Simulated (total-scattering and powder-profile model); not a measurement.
# KCu₄Se₃: G(r) from the crystal structure

KCu₄Se₃, tetragonal, space group P4/mmm (No. 123); a = 4.019 Å and c = 9.720 Å. G(r) = 4πr(ρ(r) − ρ₀) was simulated for X-rays from the atoms' positions and thermal motion, cut at Q = 27 Å⁻¹ as a measurement would be.

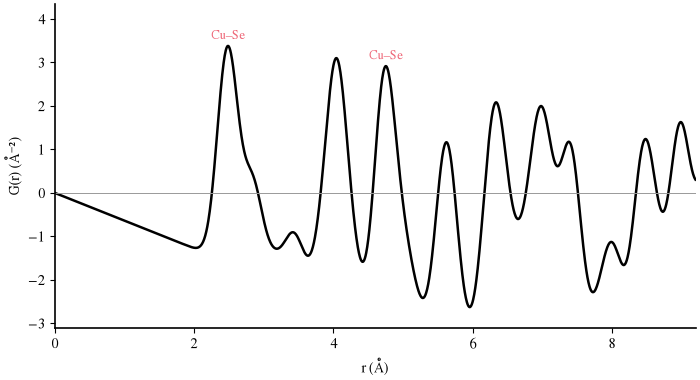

Cu–Se pairs make the first peak, at 2.49 Å. In the structure Cu has four Se neighbours at 2.42 to 2.55 Å. Next come Cu–Cu pairs at 2.84 Å. With X-rays a pair counts by the product of its electrons: Se–Se weighs 3.2 times as much as K–K. Below the first distance there are no pairs, so G(r) falls along −4πρ₀r, here with ρ₀ = 0.051 atoms/Å³.

| pair | distance (Å) | neighbours per first atom |
| --- | --- | --- |
| Cu–Se | 2.42 to 2.55 | 4 |
| Cu–Cu | 2.84 | 4 |
| Cu–Cu | 3.14 | 1 |
| K–Se | 3.44 | 8 |
| K–Cu | 3.86 | 8 |
| Se–Se | 3.87 | 0.7 |
| Cu–Cu | 4.02 | 4 |
